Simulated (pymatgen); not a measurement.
# Reading strain from powder lines: CaMn₂O₄

CaMn₂O₄ in the tetragonal space group I4₁/a, with a = 6.284 Å and c = 9.060 Å (computed by DFT). Kinematic patterns for Cu Kα radiation (1.5418 Å), computed for this cell and for copies with all axes scaled by −2.0 % and +0.5 %.

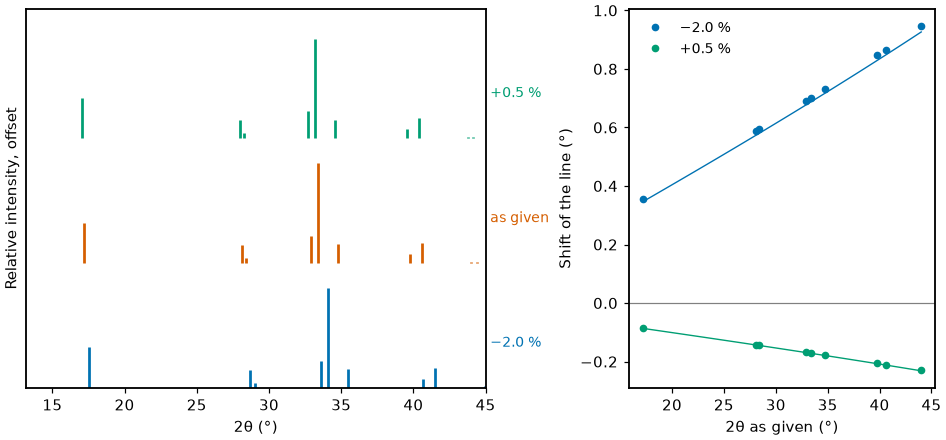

When every axis shrinks by 2.0 %, (101) at 17.17° moves by 0.35° and (213) at 44.02° by 0.95°. Differentiating Bragg's law gives Δ(2θ) = −2 tan θ · Δd/d (the curves on the right), so the same strain shifts lines at high angles most. That's why lattice constants are best taken from them. The run says nothing on whether this crystal structure is the stable one.

Run times and hardware (pymatgen, X-ray powder pattern, CaMn2O4): 3 runs, 1.1 to 1.2 s each, on 1 thread of Arm Neoverse V2, shared host.
